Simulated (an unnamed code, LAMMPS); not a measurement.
## Amorphous Al2O3 (155 atoms): a reference run and its variants

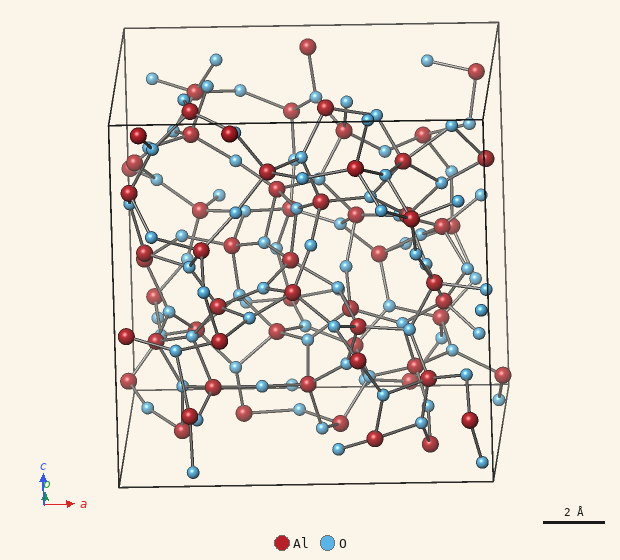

The cell (aluminium red, oxygen blue). Bonds to atoms that aren't drawn are left out. Some periodic images of atoms are drawn too.

Density of this cell: 2.70 g/cm³. The cell holds 155 atoms: 62 Al and 93 O. Its edges and angles: a = 12.482 Å, b = 12.482 Å, c = 12.482 Å, α = 90.0°, β = 90.0°, γ = 90.0°. 155 atoms (62 Al, 93 O) placed at random at 2.7 g/cm³, melted at 5000 K for 10 ps at fixed volume with the Morse and Coulomb pair potential with partial charges (Pedone, Malavasi, Menziani, Cormack and Segre, J. Phys. Chem. B 110, 11780 (2006)). Quenched from 5000 K to 300 K at 20 K/ps and fixed volume, held 5 ps, then minimised at fixed cell.

Geometry: as built.

Reference run: Kohn-Sham DFT, PBE, PAW (set soft_2), plane waves (unnamed code), cutoff 420 eV, Γ point, fixed occupations.

| Quantity | Value |
| --- | --- |
| r.m.s. force component | 0.3785 eV/Å |
| pressure | 1.599 GPa |
| gap (highest filled to lowest empty level) | 2.898 eV |
| SCF cycles | 9 |
| time | 56 s on 8 threads of Arm Neoverse N1, shared host |

Variants, in no order:
A. functional PBE0
B. functional revPBE
C. support functions medium
D. own harder PAW set (930 eV)

Q: Order the variants from the smallest to the largest r.m.s. change of the forces.

C, D, B, A.

| variant | Δ force, r.m.s. (meV/Å) | share of r.m.s. force (%) |
| --- | --- | --- |
| C. support functions medium | 0.869 | 0.230 |
| D. own harder PAW set (930 eV) | 6.00 | 1.58 |
| B. functional revPBE | 32.6 | 8.62 |
| A. functional PBE0 | 92.5 | 24.4 |

[Hosts, paths, dates, database ids (printed as entryN), source tags and the programs' standing remarks are cut or masked in the printed files.]
